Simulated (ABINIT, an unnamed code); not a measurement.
## CaO2 (I4/mmm): bands and cutoff in G0W0 with ABINIT

Aim: raise bands and screening cutoff together for CaO2 (I4/mmm) and follow gap and time.

Main program and level: ABINIT 10.8.3; PBEsol and many-body steps on it, plane waves.

### 1. The starting structure

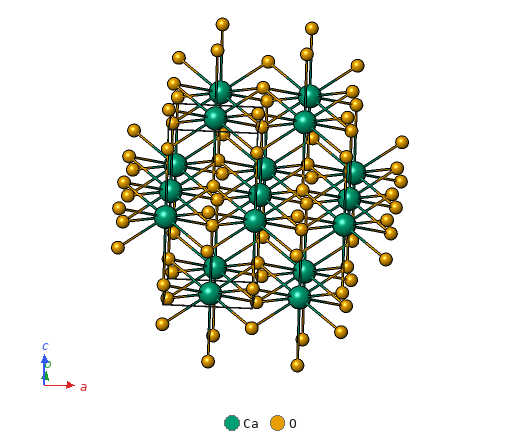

The starting structure, seen slightly off an axis (calcium teal, oxygen orange). 2×2×1 cells are drawn. This picture shows the conventional cell, with its axes. Some periodic images of atoms are drawn too.

The cell and positions are those that the Materials Project relaxed with its own functionals (PBE, PBE+U or r2SCAN), kept fixed.

### 2. Empty states on the mesh, 4×4×4 mesh, 77 bands

This step: ABINIT 10.8.3; DFT, PBEsol, plane waves, norm-conserving pseudopotentials.

The sums over transitions need many empty states on a uniform mesh; this step solves for them.

run.abi

```
acell 3*1.0 Angstrom
rprim 
  -1.640122151100 1.640122151100 3.357568460000
  1.640122151100 -1.640122151100 3.357568460000
  1.640122151100 1.640122151100 -3.357568460000
ntypat 2
znucl 20 8
natom 3
typat 1 2 2
xred 
  0.500000000000 0.500000000000 0.000000000000
  0.887950980000 0.887950980000 0.000000000000
  0.112049020000 0.112049020000 0.000000000000
pp_dirpath "pseudos"
pseudos "Ca.upf, O.upf"
ecut 36
ngkpt 4 4 4
nshiftk 1
shiftk 0 0 0
kptopt 1
chksymbreak 0
irdden 1
istwfk *1
nband 77
prtvol 0
optdriver 6
gwr_task "HDIAGO"
paral_kgb 0
occopt 1
indata_prefix "in"
outdata_prefix "out"
tmpdata_prefix "tmp"
```

On the command line:

```sh
$ OMP_NUM_THREADS=1 mpirun -n 4 abinit run.abi > log
```

The log of the run:

```text
.Version 10.8.3 of ABINIT. v10.8.2 released Aug 2026.

 Symmetries : space group I4/m m m (#139); Bravais tI (body-center tetrag.)
[... echo of the input left out ...]
== DATASET  1 ==================================================================
-   mpi_nproc: 4, omp_nthreads: 1 (-1 if OMP is not activated)

--- !DatasetInfo
iteration_state: {dtset: 1, }
dimensions: {natom: 3, nkpt: 13, mband: 77, nsppol: 1, nspinor: 1, nspden: 1, mpw: 2540, }
cutoff_energies: {ecut:  36.0, pawecutdg:  -1.0, }
[...]
Indirect band gap semiconductor
 Fundamental gap:     2.935 (eV)
   VBM:     5.158 (eV) at k: [ 5.0000E-01,  5.0000E-01,  5.0000E-01]
   CBM:     8.093 (eV) at k: [-2.5000E-01, -2.5000E-01,  2.5000E-01]
 Direct gap:         2.936 (eV) at k: [ 5.0000E-01,  5.0000E-01,  5.0000E-01]

== END DATASET(S) ==============================================================
================================================================================

 -outvars: echo values of variables after computation  --------
           etotal      0.0000000000E+00
            nband          77
             nkpt          13
          spgroup         139
 [... the other variables as echoed above ...]

 Calculation completed.
```

Elapsed: 46 s, on 4 MPI ranks of Arm Neoverse V2, shared host; peak memory 1.6 GiB.

This step gave:

* gap: 2.935 eV
* k of the valence top: 0.5, 0.5, 0.5
* k of the conduction bottom: -0.25, -0.25, 0.25
* least direct gap: 2.936 eV
* k points computed: 13
* lowest point of the top converged band, above the valence top: 66.9333 eV

On this mesh the gap is 2.935 eV.

The density comes from a self-consistent run that is not shown.

### 3. Screening, 4×4×4 mesh, 19 bands, screening to 62.6 eV

The RPA dielectric matrix is built and inverted for each q.

This step: RPA screening on PBEsol, plane waves, norm-conserving pseudopotentials.

run.abi: that of step 2 with these lines changed.

```diff
@@ -21,10 +21,11 @@
 chksymbreak 0
-irdden 1
 istwfk *1
-nband 77
-prtvol 0
-optdriver 6
-gwr_task "HDIAGO"
-paral_kgb 0
 occopt 1
+irdwfk 1
+optdriver 3
+nband 19
+ecuteps 2.3
+inclvkb 2
+awtr 1
+symchi 1
 indata_prefix "in"
```

The log of the run:

```text
.Version 10.8.3 of ABINIT. v10.8.2 released Aug 2026.

 Symmetries : space group I4/m m m (#139); Bravais tI (body-center tetrag.)
[... echo of the input left out ...]
== DATASET  1 ==================================================================
-   mpi_nproc: 4, omp_nthreads: 1 (-1 if OMP is not activated)

--- !DatasetInfo
iteration_state: {dtset: 1, }
dimensions: {natom: 3, nkpt: 13, mband: 19, nsppol: 1, nspinor: 1, nspden: 1, mpw: 2540, }
cutoff_energies: {ecut:  36.0, pawecutdg:  -1.0, }
electrons: {nelect:   2.20000000E+01, charge:   0.00000000E+00, occopt:   1.00000000E+00, tsmear:   1.00000000E-02, }

 SCREENING: Calculation of the susceptibility and dielectric matrices

 Based on a program developped by R.W. Godby, V. Olevano, G. Onida, and L. Reining.
 Incorporated in ABINIT by V. Olevano, G.-M. Rignanese, and M. Torrent.
.Using double precision arithmetic ; gwpc =  8

[... cell and pseudopotentials left out ...]
--------------------------------------------------------------------------------

 ==== K-mesh for the wavefunctions ====
 Number of points in the irreducible wedge :    13
[... list of points left out ...]
 Together with 16 symmetry operations and time-reversal symmetry
 yields    64 points in the full Brillouin Zone.

 ==== Q-mesh for the screening function ====
 Number of points in the irreducible wedge :    13
[... list of points left out ...]
 Together with 16 symmetry operations and time-reversal symmetry
 yields    64 points in the full Brillouin Zone.

 setmesh: FFT mesh size selected  =    45x   45x   45
          total number of points  =        91125

 vcoul_init : cutoff-mode = AUXILIARY_FUNCTION
 q-points for optical limit:   1
     1)      0.000010    0.000020    0.000030

- screening: taking advantage of time-reversal symmetry
- Maximum band index for partially occupied states nbvw = 11
- Remaining bands to be divided among processors   nbcw = 8
- Number of bands treated by each node ~2

 Number of electrons calculated from density =   22.0000; Expected =   22.0000
 average of density, n =  0.090238
 r_s =    1.3831
 omega_plasma =   28.9768 [eV]

 calculating chi0 at frequencies [eV] :
  1    0.000000E+00    0.000000E+00
  2    0.000000E+00    2.897677E+01

--------------------------------------------------------------------------------
  q-point number  1        q = ( 0.000000, 0.000000, 0.000000) [r.l.u.]
--------------------------------------------------------------------------------
[... chi0 elements left out ...]
 For q-point:  0.000010 0.000020 0.000030
  dielectric constant =   3.1621
  dielectric constant without local fields =   3.2729

  Average fulfillment of the sum rule on Im[epsilon] for q-point    1 :     15.91  [%]
[... wings left out ...]
  q-point number  2        q = ( 0.250000, 0.000000, 0.000000) [r.l.u.]
--------------------------------------------------------------------------------
[... chi0 elements left out ...]
  Average fulfillment of the sum rule on Im[epsilon] for q-point    2 :     32.81  [%]

 [... 11 further q-points ...]
```

Run time: 13 s. Hardware: 4 MPI ranks; peak memory 1.4 GiB.

This step gave:

```
ε∞ with local fields, on this mesh, along the program's q direction : 3.162
the same without local fields                                       : 3.273
plasma frequency                                                    : 28.98 eV
plane waves in the screening matrix                                 : 37
```

Local fields lower ε∞ by 3 %. On a Γ-centred mesh this coarse the value itself is usually too large, while a short band sum pulls it down.

### 4. 19 bands, 62.6 eV

The self-energy is evaluated for the states that the input lists, and the levels follow from it, in one-shot runs by the linearised quasiparticle equation.

This step: G0W0 on PBEsol, plane waves, norm-conserving pseudopotentials.

run.abi: that of step 3 with these lines changed.

```diff
@@ -24,8 +24,19 @@
 irdwfk 1
-optdriver 3
+optdriver 4
 nband 19
+gwcalctyp 0
+ecutsigx 36
+symsigma 1
+nkptgw 3
+kptgw 
+  0.5000000000 0.5000000000 0.5000000000
+  -0.2500000000 -0.2500000000 0.2500000000
+  0.0000000000 0.0000000000 0.0000000000
+bdgw 
+  10 13
+  10 13
+  10 13
 ecuteps 2.3
-inclvkb 2
-awtr 1
-symchi 1
+irdscr 1
+ppmodel 1
 indata_prefix "in"
```

The log of the run:

```text
.Version 10.8.3 of ABINIT. v10.8.2 released Aug 2026.

 Symmetries : space group I4/m m m (#139); Bravais tI (body-center tetrag.)
[... echo of the input left out ...]
== DATASET  1 ==================================================================
-   mpi_nproc: 4, omp_nthreads: 1 (-1 if OMP is not activated)

--- !DatasetInfo
iteration_state: {dtset: 1, }
dimensions: {natom: 3, nkpt: 13, mband: 19, nsppol: 1, nspinor: 1, nspden: 1, mpw: 2540, }
cutoff_energies: {ecut:  36.0, pawecutdg:  -1.0, }
electrons: {nelect:   2.20000000E+01, charge:   0.00000000E+00, occopt:   1.00000000E+00, tsmear:   1.00000000E-02, }

 SIGMA: Calculation of the GW corrections

 Based on a program developped by R.W. Godby, V. Olevano, G. Onida, and L. Reining.
 Incorporated in ABINIT by V. Olevano, G.-M. Rignanese, and M. Torrent.
.Using double precision arithmetic ; gwpc =  8

[... cell and pseudopotentials left out ...]
--------------------------------------------------------------------------------

 ==== K-mesh for the wavefunctions ====
 Number of points in the irreducible wedge :    13
[... list of points left out ...]
 Together with 16 symmetry operations and time-reversal symmetry
 yields    64 points in the full Brillouin Zone.

 ==== Q-mesh for screening function ====
 Number of points in the irreducible wedge :    13
[... list of points left out ...]
 Together with 16 symmetry operations and time-reversal symmetry
 yields    64 points in the full Brillouin Zone.

 vcoul_init : cutoff-mode = AUXILIARY_FUNCTION
 q-points for optical limit:   1
     1)      0.000010    0.000020    0.000030
 setmesh: FFT mesh size selected  =   120x  120x  120
          total number of points  =      1728000

 Number of electrons calculated from density =   22.0000; Expected =   22.0000
 average of density, n =  0.090238
 r_s =    1.3831
 omega_plasma =   28.9768 [eV]

 === KS Band Gaps ===
  >>>> For spin  1
   Minimum direct gap =   2.9358 [eV], located at k-point      :   0.5000  0.5000  0.5000
   Fundamental gap    =   2.9348 [eV], Top of valence bands at :   0.5000  0.5000  0.5000
                                       Bottom of conduction at :  -0.2500 -0.2500  0.2500
 SIGMA fundamental parameters:
 PLASMON POLE MODEL  1
 number of plane-waves for SigmaX                 2525
 number of plane-waves for SigmaC and W             37
 number of plane-waves for wavefunctions          2525
 number of bands                                    19
 number of independent spin polarizations            1
 number of spinorial components                      1
 number of k-points in IBZ                          13
 number of q-points in IBZ                          13
 number of symmetry operations                      16
 number of k-points in BZ                           64
 number of q-points in BZ                           64
 number of frequencies for dSigma/dE                 9
 frequency step for dSigma/dE [eV]                0.25
 number of omega for Sigma on real axis              0
 max omega for Sigma on real axis  [eV]           0.00
 zcut for avoiding poles [eV]                     0.10

 EPSILON^-1 parameters (SCR file):
 dimension of the eps^-1 matrix on file             37
 dimension of the eps^-1 matrix used                37
 number of plane-waves for wavefunctions          2525
 number of bands                                    19
 number of q-points in IBZ                          13
 number of frequencies                               2
 number of real frequencies                          1
 number of imag frequencies                          1

 matrix elements of self-energy operator (all in [eV])

 Perturbative Calculation

--- !SelfEnergy_ee
iteration_state: {dtset: 1, }
kpoint     : [   0.500,    0.500,    0.500, ]
spin       : 1
KS_gap     :    2.936
QP_gap     :    6.304
Delta_QP_KS:    3.368
data: !SigmaeeData |
     Band     E0 <VxcDFT>   SigX SigC(E0)      Z dSigC/dE  Sig(E)    E-E0       E
       10   5.158 -20.226 -25.887   4.855   0.794  -0.259 -20.866  -0.640   4.518
       11   5.158 -20.226 -25.887   4.855   0.794  -0.259 -20.866  -0.640   4.518
       12   8.094 -17.996 -11.681  -2.949   0.810  -0.234 -15.268   2.728  10.822
       13   8.174 -12.356  -6.121  -2.800   0.862  -0.161  -9.396   2.959  11.134

--- !SelfEnergy_ee
iteration_state: {dtset: 1, }
kpoint     : [  -0.250,   -0.250,    0.250, ]
spin       : 1
KS_gap     :    3.467
QP_gap     :    6.968
Delta_QP_KS:    3.501
data: !SigmaeeData |
     Band     E0 <VxcDFT>   SigX SigC(E0)      Z dSigC/dE  Sig(E)    E-E0       E
       10   4.626 -19.468 -25.190   4.835   0.793  -0.261 -20.171  -0.704   3.922
       11   4.626 -19.468 -25.190   4.835   0.793  -0.261 -20.171  -0.704   3.922
[...]
--- !SelfEnergy_ee
iteration_state: {dtset: 1, }
kpoint     : [   0.000,    0.000,    0.000, ]
spin       : 1
KS_gap     :    4.770
QP_gap     :    8.783
Delta_QP_KS:    4.013
data: !SigmaeeData |
     Band     E0 <VxcDFT>   SigX SigC(E0)      Z dSigC/dE  Sig(E)    E-E0       E
[...]
11   4.019 -18.590 -24.397   4.819   0.790  -0.265 -19.370  -0.780   3.238
       12   8.788 -13.094  -6.455  -2.873   0.858  -0.165  -9.861   3.233  12.021
       13   9.572 -20.399 -12.835  -3.453   0.781  -0.280 -17.187   3.212  12.784

== END DATASET(S) ==============================================================
================================================================================

 -outvars: echo values of variables after computation  --------
           etotal      0.0000000000E+00
            nband          19
             nkpt          13
          spgroup         139
 [... the other variables as echoed above ...]

 Calculation completed.
```

Run time: 27 s. Hardware: 4 MPI ranks; peak memory 7.7 GiB.

Numbers from this step:

```
G0W0 gap on the points computed              : 6.304 eV
starting gap on the mesh                     : 2.935 eV
k of the valence top                         : 0.5, 0.5, 0.5
k of the conduction bottom                   : 0.5, 0.5, 0.5
Z at the valence top                         : 0.794
Z at the conduction bottom                   : 0.81
least direct G0W0 gap on the computed points : 6.304 eV
```

The gap on the mesh goes from 2.93 eV to 6.30 eV, a correction of +3.37 eV.

### 5. Screening, 4×4×4 mesh, 34 bands, screening to 114.3 eV

This step: RPA screening on PBEsol, plane waves, norm-conserving pseudopotentials.

run.abi: that of step 4 with these lines changed.

```diff
@@ -24,19 +24,8 @@
 irdwfk 1
-optdriver 4
-nband 19
-gwcalctyp 0
-ecutsigx 36
-symsigma 1
-nkptgw 3
-kptgw 
-  0.5000000000 0.5000000000 0.5000000000
-  -0.2500000000 -0.2500000000 0.2500000000
-  0.0000000000 0.0000000000 0.0000000000
-bdgw 
-  10 13
-  10 13
-  10 13
-ecuteps 2.3
-irdscr 1
-ppmodel 1
+optdriver 3
+nband 34
+ecuteps 4.2
+inclvkb 2
+awtr 1
+symchi 1
 indata_prefix "in"
```

The log of the run:

```text
.Version 10.8.3 of ABINIT. v10.8.2 released Aug 2026.

 Symmetries : space group I4/m m m (#139); Bravais tI (body-center tetrag.)
[... echo of the input left out ...]
== DATASET  1 ==================================================================
-   mpi_nproc: 4, omp_nthreads: 1 (-1 if OMP is not activated)

--- !DatasetInfo
iteration_state: {dtset: 1, }
dimensions: {natom: 3, nkpt: 13, mband: 34, nsppol: 1, nspinor: 1, nspden: 1, mpw: 2540, }
cutoff_energies: {ecut:  36.0, pawecutdg:  -1.0, }
electrons: {nelect:   2.20000000E+01, charge:   0.00000000E+00, occopt:   1.00000000E+00, tsmear:   1.00000000E-02, }

 SCREENING: Calculation of the susceptibility and dielectric matrices

 Based on a program developped by R.W. Godby, V. Olevano, G. Onida, and L. Reining.
 Incorporated in ABINIT by V. Olevano, G.-M. Rignanese, and M. Torrent.
.Using double precision arithmetic ; gwpc =  8

[... cell and pseudopotentials left out ...]
--------------------------------------------------------------------------------

 ==== K-mesh for the wavefunctions ====
 Number of points in the irreducible wedge :    13
[... list of points left out ...]
 Together with 16 symmetry operations and time-reversal symmetry
 yields    64 points in the full Brillouin Zone.

 ==== Q-mesh for the screening function ====
 Number of points in the irreducible wedge :    13
[... list of points left out ...]
 Together with 16 symmetry operations and time-reversal symmetry
 yields    64 points in the full Brillouin Zone.

 setmesh: FFT mesh size selected  =    72x   72x   72
          total number of points  =       373248

 vcoul_init : cutoff-mode = AUXILIARY_FUNCTION
 q-points for optical limit:   1
     1)      0.000010    0.000020    0.000030

- screening: taking advantage of time-reversal symmetry
- Maximum band index for partially occupied states nbvw = 11
- Remaining bands to be divided among processors   nbcw = 23
- Number of bands treated by each node ~5

 Number of electrons calculated from density =   22.0000; Expected =   22.0000
 average of density, n =  0.090238
 r_s =    1.3831
 omega_plasma =   28.9768 [eV]

 calculating chi0 at frequencies [eV] :
  1    0.000000E+00    0.000000E+00
  2    0.000000E+00    2.897677E+01

--------------------------------------------------------------------------------
  q-point number  1        q = ( 0.000000, 0.000000, 0.000000) [r.l.u.]
--------------------------------------------------------------------------------
[... chi0 elements left out ...]
 For q-point:  0.000010 0.000020 0.000030
  dielectric constant =   3.3254
  dielectric constant without local fields =   3.5928

  Average fulfillment of the sum rule on Im[epsilon] for q-point    1 :     32.21  [%]
[... wings left out ...]
  q-point number  2        q = ( 0.250000, 0.000000, 0.000000) [r.l.u.]
--------------------------------------------------------------------------------
[... chi0 elements left out ...]
  Average fulfillment of the sum rule on Im[epsilon] for q-point    2 :     52.86  [%]

 [... 11 further q-points ...]
```

Elapsed: 2.1 min, on 4 MPI ranks; peak memory 5.7 GiB.

This step gave:

| Quantity | Value |
| --- | --- |
| ε∞ with local fields, on this mesh, along the program's q direction | 3.325 |
| the same without local fields | 3.593 |
| plasma frequency | 28.98 eV |
| plane waves in the screening matrix | 105 |

[end of part 1 of 2]

[Paths, hosts, dates, memory and timing lines, banners, echoed tables and standing remarks are left out of the program output.]

[Logs are printed without paths, hosts, clocks, repeated set-up lines and the standing remarks that a program may print on its own settings, such as how far it seeks lower states.]

[Runs of the session that timed out or met a known fault of the program may be left out.]

[Hosts, paths, dates, database ids (printed as entryN), source tags and the programs' standing remarks are cut or masked in the printed files.]

[G0W0 gaps are taken among the corrected bands and points alone; a level outside them can change the order at an edge.]

[Where the unnamed code stands beside ABINIT at settings called matched, ABINIT's density can come from a denser mesh and the files from another edition; pairs whose starting gaps differed by over 0.03 eV were left out, so agreement reads better than it is.]
